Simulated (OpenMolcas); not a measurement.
Multiconfigurational calculation, with input and output: Mn⁴⁺

- system: Mn⁴⁺, among 6 point charges of −1.1 e at 1.79 Å, octahedron (Oh), whose field is part of the energies.
- method: state-averaged CASSCF, active space 3 electrons in the shell 3d, basis ANO-RCC-VTZP, DKH2 scalar Hamiltonian, spin-orbit coupling by RASSI with atomic mean-field integrals (OpenMolcas)

### Input file
```
&GATEWAY
Coord
1

Mn 0.0 0.0 0.0
Basis=ANO-RCC-VTZP
Group=XYZ
NoMove
AngMom=0.0 0.0 0.0
AMFI
XField
3 Angstrom 0
1.790000 0.000000 0.000000 -1.100000
0.000000 1.790000 0.000000 -1.100000
0.000000 0.000000 1.790000 -1.100000
&SEWARD
&RASSCF
FileOrb=start.orb
Symmetry=1
Spin=4
nActEl=3 0 0
Inactive=3 6
Ras2=5 0
CIRoot=10 10 1
SDav=10
CIMx=300
Iter=120 100
PrWF=0.3
OrbListing=Nothing
MaxOrb=0
>>> COPY $Project.JobIph JOB001
&RASSCF
FileOrb=start.orb
Symmetry=1
Spin=2
nActEl=3 0 0
Inactive=3 6
Ras2=5 0
CIRoot=40 40 1
SDav=40
CIMx=300
Iter=120 100
PrWF=0.3
OrbListing=Nothing
MaxOrb=0
>>> COPY $Project.JobIph JOB002
&RASSI
NrOfJobIphs=2 10 40
1 2 3 4 5 6 7 8 9 10
1 2 3 4 5 6 7 8 9 10 11 12 13 14 15 16 17 18 19 20 21 22 23 24 25 26 27
28 29 30 31 32 33 34 35 36 37 38 39 40
IphNames
JOB001
JOB002
EJob
SpinOrbit
DIPRint=1.0
SOCoupling=1000.0
Subsets=2
Property=9
'ANGMOM' 1 'ANGMOM' 2 'ANGMOM' 3 'MLTPL  1' 1 'MLTPL  1' 2 'MLTPL  1' 3
'AMFI' 1 'AMFI' 2 'AMFI' 3
SOProperty=3
'ANGMOM' 1 'ANGMOM' 2 'ANGMOM' 3
```

The file start.orb holds starting orbitals from an earlier step. A driver script formed the levels outside the program, from RASSI's spin-orbit matrix and the active-space energies, averaged over the components of each term or state.

Hardware: 1 thread of AMD EPYC (Zen 5), 64 GiB of memory available, shared host.

Launched with:
```bash
OMP_NUM_THREADS=1 MOLCAS_MEM=1689 MOLCAS_PROJECT=a pymolcas a.inp > a.log  # once for each step of the input, in one work folder
```

### Output (extracts)
```
--- SEWARD ---
Basis set label: MN.ANO-RCC...6S5P3D2F1G.

      Electronic valence basis set:
      ------------------
      Associated Effective Charge  25.000000 au
      Associated Actual Charge     25.000000 au
      Nuclear Model: Point charge

      Shell  nPrim  nBasis  Cartesian Spherical Contaminant
         s      21       6        X
         p      15       5        X
         d      10       3                 X
         f       6       2                 X
         g       4       1                 X
                  Relativistic Douglas-Kroll-Hess integrals:
                    - DKH order of Hamiltonian: 2
                    - DKH order of Properties : 0
                  Atomic mean-field integrals
--- RASSCF ---
Wave function specifications:
      -----------------------------

      Number of closed shell electrons          18
      Number of electrons in active shells       3
      Max number of holes in RAS1 space          0
      Max nr of electrons in RAS3 space          0
      Number of inactive orbitals                9
      Number of active orbitals                  5
      Number of secondary orbitals              45
      Spin quantum number                      1.5
      State symmetry                             1
Orbital specifications:
      -----------------------

      Symmetry species                           1   2
                                                ag  au
      Frozen orbitals                            0   0
      Inactive orbitals                          3   6
      Active orbitals                            5   0
      RAS1 orbitals                              0   0
      RAS2 orbitals                              5   0
      RAS3 orbitals                              0   0
      Secondary orbitals                        22  23
      Deleted orbitals                           0   0
      Number of basis functions                 30  29
      Number of CSFs                            10
      Number of root(s) required                10
      Iter CI   SX   CI       RASSCF       Energy    max ROT     max BLB   max BLB  Level Ln srch  Step   QN
          iter iter root      energy       change     param      element    value   shift minimum  type update
 Nr of preliminary CI iterations:   1
      Total energies have been shifted. Add                -1000.00 au
        1   1    9    0  -160.92503385    0.00E+00  -2.33E-01*   5  11 2 -5.90E-01*  0.00   0.00    SX    NO
        2   1   10    0  -161.31310588   -3.88E-01* -3.06E-02    6  12 2  2.26E-01*  0.00   0.00    SX    NO
        3   1    9    0  -161.33397598   -2.09E-02*  2.25E-02    6  12 2 -6.85E-02*  0.00   0.00    SX    NO
        4   1    9    0  -161.33731336   -3.34E-03*  1.17E-02    4  10 2  3.35E-02*  0.00   0.00    SX    NO
        5   1    8    0  -161.33793328   -6.20E-04* -4.34E-03    6  12 2 -1.44E-02*  0.00   0.68    QN   YES
        6   1    7    0  -161.33810582   -1.73E-04* -2.68E-04    6  12 2 -3.58E-04*  0.00   1.02    QN   YES
        7   1    6    0  -161.33810605   -2.25E-07*  7.30E-05    6  12 2  8.47E-05   0.00   0.76    QN   YES
        8   1    4    0  -161.33810608   -3.18E-08*  2.28E-06    3  11 1 -7.76E-06   0.00   0.99    QN   YES
        9   1    3    0  -161.33810608   -3.89E-11   7.21E-07    8  21 1 -8.07E-07   0.00   0.89    QN   YES
      Convergence after  9 iterations
       10   1    3    0  -161.33810608   -2.96E-12   7.21E-07    6  12 2 -1.44E-07   0.00   0.89    QN   YES
      Natural orbitals and occupation numbers for root  1
      sym 1:   1.000000   1.000000  -0.000000   1.000000   0.000000
      Natural orbitals and occupation numbers for root  2
      sym 1:   1.000000   0.819830   0.819830   0.180170   0.180170
      Natural orbitals and occupation numbers for root  3
      sym 1:   1.000000   0.279118   0.720882   0.720882   0.279118
::    RASSCF root number  1 Total energy:  -1161.37867059
::    RASSCF root number  2 Total energy:  -1161.36764399
::    RASSCF root number  3 Total energy:  -1161.36764399
::    RASSCF root number  4 Total energy:  -1161.36764399
::    RASSCF root number  5 Total energy:  -1161.35898048
::    RASSCF root number  6 Total energy:  -1161.35898048
::    RASSCF root number  7 Total energy:  -1161.35898048
::    RASSCF root number  8 Total energy:  -1161.27417226
::    RASSCF root number  9 Total energy:  -1161.27417226
::    RASSCF root number 10 Total energy:  -1161.27417226
--- RASSCF ---
Wave function specifications:
      -----------------------------

      Number of closed shell electrons          18
      Number of electrons in active shells       3
      Max number of holes in RAS1 space          0
      Max nr of electrons in RAS3 space          0
      Number of inactive orbitals                9
      Number of active orbitals                  5
      Number of secondary orbitals              45
      Spin quantum number                      0.5
      State symmetry                             1
Orbital specifications:
      -----------------------

      Symmetry species                           1   2
                                                ag  au
      Frozen orbitals                            0   0
      Inactive orbitals                          3   6
      Active orbitals                            5   0
      RAS1 orbitals                              0   0
      RAS2 orbitals                              5   0
      RAS3 orbitals                              0   0
      Secondary orbitals                        22  23
      Deleted orbitals                           0   0
      Number of basis functions                 30  29
      Number of CSFs                            40
      Number of root(s) required                40
      Iter CI   SX   CI       RASSCF       Energy    max ROT     max BLB   max BLB  Level Ln srch  Step   QN
          iter iter root      energy       change     param      element    value   shift minimum  type update
 Nr of preliminary CI iterations:   1
      Total energies have been shifted. Add                -1000.00 au
        1   1    7    0  -161.20506791    0.00E+00   1.39E-02    8  16 1 -1.18E-02*  0.00   0.00    SX    NO
        2   1    8    0  -161.20578823   -7.20E-04*  4.79E-03    4  11 2 -1.28E-02*  0.00   0.00    SX    NO
        3   1    8    0  -161.20587078   -8.25E-05* -2.52E-03    4  11 2  4.51E-03*  0.00   0.00    SX    NO
        4   1    7    0  -161.20588775   -1.70E-05*  1.17E-03    4  11 2 -2.34E-03*  0.00   0.00    SX    NO
        5   1    7    0  -161.20589155   -3.80E-06*  3.79E-04    4  11 2  1.09E-03*  0.00   0.68    QN   YES
        6   1    4    0  -161.20589265   -1.10E-06*  2.33E-06    3  11 1  2.62E-06   0.00   1.00    QN   YES
        7   1    3    0  -161.20589265   -1.46E-11   3.69E-07    3  11 1  5.13E-07   0.00   0.94    QN   YES
      Convergence after  7 iterations
        8   1    3    0  -161.20589265    6.82E-13   3.69E-07    3  10 1  3.08E-08   0.00   0.94    QN   YES
      Natural orbitals and occupation numbers for root  1
      sym 1:   0.215891   0.908654   0.886717   0.790358   0.198380
      Natural orbitals and occupation numbers for root  2
      sym 1:   0.198380   0.933462   0.837102   0.815165   0.215891
      Natural orbitals and occupation numbers for root  3
      sym 1:   0.381331   0.754187   0.823683   0.798687   0.242112
::    RASSCF root number  1 Total energy:  -1161.27821052
::    RASSCF root number  2 Total energy:  -1161.27821052
::    RASSCF root number  3 Total energy:  -1161.27681377
::    RASSCF root number  4 Total energy:  -1161.27681377
::    RASSCF root number  5 Total energy:  -1161.27681377
::    RASSCF root number  6 Total energy:  -1161.27529877
::    RASSCF root number  7 Total energy:  -1161.27104381
::    RASSCF root number  8 Total energy:  -1161.27104381
::    RASSCF root number  9 Total energy:  -1161.27104381
::    RASSCF root number 10 Total energy:  -1161.24899667
::    RASSCF root number 11 Total energy:  -1161.24899667
::    RASSCF root number 12 Total energy:  -1161.24899667
::    RASSCF root number 13 Total energy:  -1161.24694466
::    RASSCF root number 14 Total energy:  -1161.24694466
::    RASSCF root number 15 Total energy:  -1161.24694466
::    RASSCF root number 16 Total energy:  -1161.24135960
::    RASSCF root number 17 Total energy:  -1161.24135960
::    RASSCF root number 18 Total energy:  -1161.23912060
::    RASSCF root number 19 Total energy:  -1161.23912060
::    RASSCF root number 20 Total energy:  -1161.23912060
::    RASSCF root number 21 Total energy:  -1161.23758275
::    RASSCF root number 22 Total energy:  -1161.23758275
::    RASSCF root number 23 Total energy:  -1161.23758275
::    RASSCF root number 24 Total energy:  -1161.22933964
::    RASSCF root number 25 Total energy:  -1161.22933964
::    RASSCF root number 26 Total energy:  -1161.22933964
::    RASSCF root number 27 Total energy:  -1161.22482112
::    RASSCF root number 28 Total energy:  -1161.22482112
::    RASSCF root number 29 Total energy:  -1161.15549297
::    RASSCF root number 30 Total energy:  -1161.15355730
--- RASSI ---
SPIN-FREE ENERGIES:
  (Shifted by EMIN (a.u.) =      -1161.3786705868)

 SF State       Relative EMIN(au)   Rel lowest level(eV)    D:o, cm**(-1)      L_eff

     1             0.0000000000        0.0000000000              0.0000         3.0
     2             0.0110265925        0.3000488686           2420.0573         3.0
     3             0.0110265925        0.3000488686           2420.0573         3.0
     4             0.0110265925        0.3000488686           2420.0573         3.0
     5             0.0196901063        0.5357950887           4321.4788         3.0
     6             0.0196901063        0.5357950887           4321.4788         3.0
     7             0.0196901063        0.5357950887           4321.4788         3.0
    11             0.1004600716        2.7336578109          22048.4372         4.0
    12             0.1004600716        2.7336578109          22048.4372         4.0
    13             0.1018568137        2.7716651006          22354.9866         4.0
    14             0.1018568137        2.7716651006          22354.9866         4.0
    15             0.1018568137        2.7716651006          22354.9866         4.0
    16             0.1033718207        2.8128905392          22687.4922         4.0
     8             0.1044983289        2.8435443891          22934.7322         1.0
     9             0.1044983289        2.8435443891          22934.7322         1.0
    10             0.1044983289        2.8435443891          22934.7322         1.0
    17             0.1076267739        2.9286737148          23621.3465         4.0
    18             0.1076267739        2.9286737148          23621.3465         4.0
    19             0.1076267739        2.9286737148          23621.3465         4.0
    20             0.1296739193        3.5286071047          28460.1356         3.9
    21             0.1296739193        3.5286071047          28460.1356         3.9
    22             0.1296739193        3.5286071047          28460.1356         3.9
    23             0.1317259226        3.5844449598          28910.4983         4.7
    24             0.1317259226        3.5844449598          28910.4983         4.7
    25             0.1317259226        3.5844449598          28910.4983         4.7
    26             0.1373109838        3.7364222156          30136.2775         4.4
    27             0.1373109838        3.7364222156          30136.2775         4.4
    28             0.1395499819        3.7973484571          30627.6808         4.1
    29             0.1395499819        3.7973484571          30627.6808         4.1
    30             0.1395499819        3.7973484571          30627.6808         4.1
    31             0.1410878401        3.8391957107          30965.2017         4.2
    32             0.1410878401        3.8391957107          30965.2017         4.2
    33             0.1410878401        3.8391957107          30965.2017         4.2
    34             0.1493309449        4.0635020212          32774.3541         2.7
    35             0.1493309449        4.0635020212          32774.3541         2.7
    36             0.1493309449        4.0635020212          32774.3541         2.7
    37             0.1538494709        4.1864573766          33766.0559         3.0
    38             0.1538494709        4.1864573766          33766.0559         3.0
    39             0.2231776214        6.0729724572          48981.8262         3.0
    40             0.2251132900        6.1256446838          49406.6563         3.0
Eigenvalues of complex Hamiltonian:
   -----------------------------------
  (Shifted by EMIN (a.u.) =      -1161.3786705868)

 SO State       Relative EMIN(au)   Rel lowest level(eV)    D:o, cm**(-1)     J-value

     1            -0.0006438094        0.0000000000              0.0000         2.4
     2            -0.0006438094        0.0000000000              0.0000         2.4
     3            -0.0006438094        0.0000000000              0.0000         2.4
     4            -0.0006438094        0.0000000000              0.0000         2.4
     5             0.0100344189        0.2905693958           2343.6002         2.4
     6             0.0100344189        0.2905693958           2343.6002         2.4
     7             0.0103785996        0.2999350301           2419.1392         2.4
     8             0.0103785996        0.2999350301           2419.1392         2.4
     9             0.0103785996        0.2999350301           2419.1392         2.4
    10             0.0103785996        0.2999350301           2419.1392         2.4
    11             0.0109735682        0.3161249506           2549.7197         2.6
    12             0.0109735682        0.3161249506           2549.7197         3.0
    13             0.0109735682        0.3161249506           2549.7197         2.6
    14             0.0109735682        0.3161249506           2549.7197         3.0
    15             0.0113600647        0.3266420553           2634.5458         2.9
    16             0.0113600647        0.3266420553           2634.5458         2.9
    17             0.0183329903        0.5163850272           4164.9261         2.4
    18             0.0183329903        0.5163850272           4164.9261         2.4
    19             0.0190085972        0.5347692267           4313.2047         3.0
    20             0.0190085972        0.5347692267           4313.2047         3.0
    21             0.0190085972        0.5347692267           4313.2047         2.7
    22             0.0190085972        0.5347692267           4313.2047         2.7
    23             0.0209798715        0.5884103328           4745.8494         2.7
    24             0.0209798715        0.5884103328           4745.8494         2.7
    25             0.0209798715        0.5884103328           4745.8494         3.8
    26             0.0209798715        0.5884103328           4745.8494         3.8
    27             0.0221112777        0.6191974647           4994.1644         3.5
    28             0.0221112777        0.6191974647           4994.1644         3.5
    29             0.0995688211        2.7269245943          21994.1301         2.8
    30             0.0995688211        2.7269245943          21994.1301         2.8
    31             0.0995688211        2.7269245943          21994.1301         3.1
    32             0.0995688211        2.7269245943          21994.1301         3.1
    33             0.1009718250        2.7651022779          22302.0539         2.8
    34             0.1009718250        2.7651022779          22302.0539         2.8
    35             0.1021388175        2.7968577612          22558.1792         3.6
    36             0.1021388175        2.7968577612          22558.1792         3.6
    37             0.1021388175        2.7968577612          22558.1792         3.2
    38             0.1021388175        2.7968577612          22558.1792         3.2
    39             0.1027533084        2.8135789083          22693.0443         0.5
    40             0.1027533084        2.8135789083          22693.0443         0.5
    41             0.1035348662        2.8348461808          22864.5764         1.5
Weights of the five most important spin-orbit-free states for each spin-orbit state.

 SO State  Total energy (au)           Spin-free states, spin, and weights
 -------------------------------------------------------------------------------------------------------
    1        -0.000644       1 1.5  0.9495    4 1.5  0.0185    3 1.5  0.0185    2 1.5  0.0124    5 1.5  0.0002
    2        -0.000644       1 1.5  0.9495    3 1.5  0.0242    4 1.5  0.0198    2 1.5  0.0053    7 1.5  0.0002
    3        -0.000644       1 1.5  0.9495    2 1.5  0.0203    3 1.5  0.0156    4 1.5  0.0134    6 1.5  0.0002
    4        -0.000644       1 1.5  0.9495    2 1.5  0.0277    4 1.5  0.0141    3 1.5  0.0075    6 1.5  0.0002
    5         0.010034       4 1.5  0.3273    3 1.5  0.3273    2 1.5  0.3273    6 1.5  0.0060    5 1.5  0.0060
    6         0.010034       4 1.5  0.3273    2 1.5  0.3273    3 1.5  0.3273    7 1.5  0.0060    5 1.5  0.0060
    7         0.010379       4 1.5  0.4658    2 1.5  0.2332    3 1.5  0.1744    7 1.5  0.0549    6 1.5  0.0468
    8         0.010379       4 1.5  0.4910    3 1.5  0.2031    2 1.5  0.1793    6 1.5  0.0514    7 1.5  0.0500
    9         0.010379       3 1.5  0.4233    2 1.5  0.3503    4 1.5  0.0998    5 1.5  0.0657    6 1.5  0.0231
   10         0.010379       2 1.5  0.4017    3 1.5  0.3638    4 1.5  0.1080    5 1.5  0.0677    1 1.5  0.0211
   11         0.010974       4 1.5  0.4841    3 1.5  0.2416    2 1.5  0.2138    1 1.5  0.0280    6 1.5  0.0149
   12         0.010974       2 1.5  0.4122    3 1.5  0.3852    4 1.5  0.1421    1 1.5  0.0280    5 1.5  0.0191
```

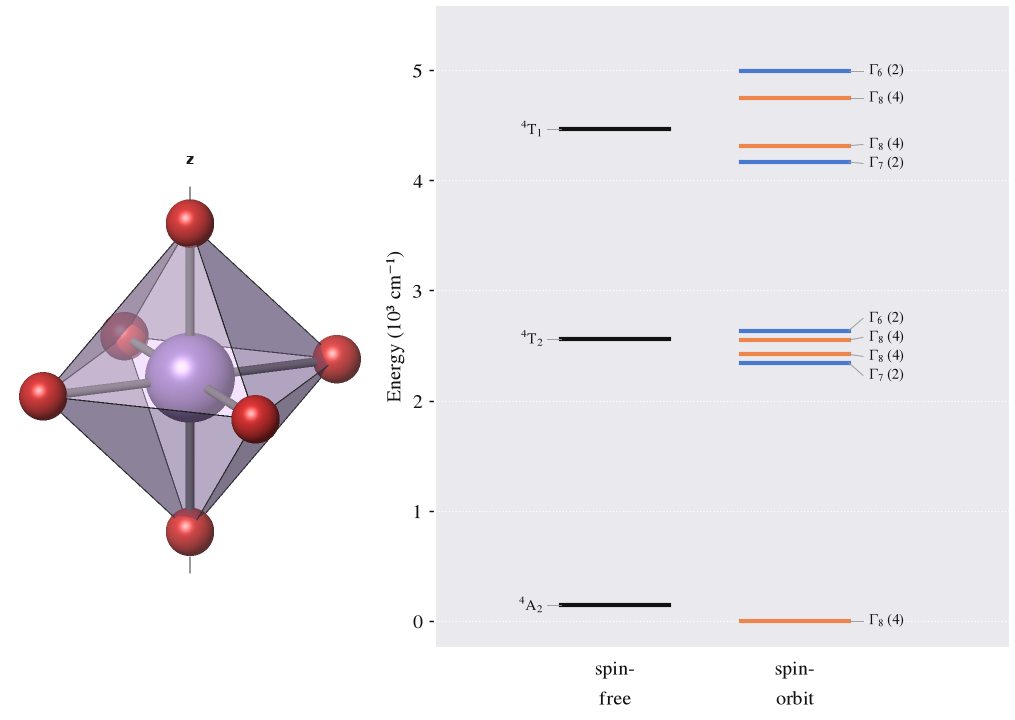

Fig. 1: Mn⁴⁺ (3d³) among 6 point charges of −1.1 e at 1.79 Å, arranged as: octahedron (Oh), with its levels. Labels give the representation in O, Td, D4 or D3 as the site allows (double group for half-integer spin) where it could be assigned and, in brackets, the degeneracy; spin-free states, where drawn, share the zero of the spin-orbit levels. The ground level is Γ₈, 4-fold degenerate, 100 % from states of spin multiplicity 4. The next level lies at 2,340 cm⁻¹ (Γ₇). The lowest spin-free state is ⁴A₂, from the free-ion F term; of the same spin there follow at 2,420 cm⁻¹ (⁴T₂) and 4,320 cm⁻¹ (⁴T₁) above it. A ligand-field fit to the spin-free states gives |10Dq| = 2,520 cm⁻¹, B = 1,330 and C = 5,000 cm⁻¹ (rms misfit 60 cm⁻¹).

### Key numbers

- outcome: converged
- energy of the lowest spin-free term: −1161.37867 hartree
- energy of the lowest spin-orbit level: −1161.37931 hartree
- largest spread among components of a term: 0.0 cm⁻¹
- wall time: 5.7 s

### Notes

Without dynamic correlation the splittings between terms come out too large, often by 20 to 50 %. Caveats: point charges lack covalency, field too small at true ligand charges.
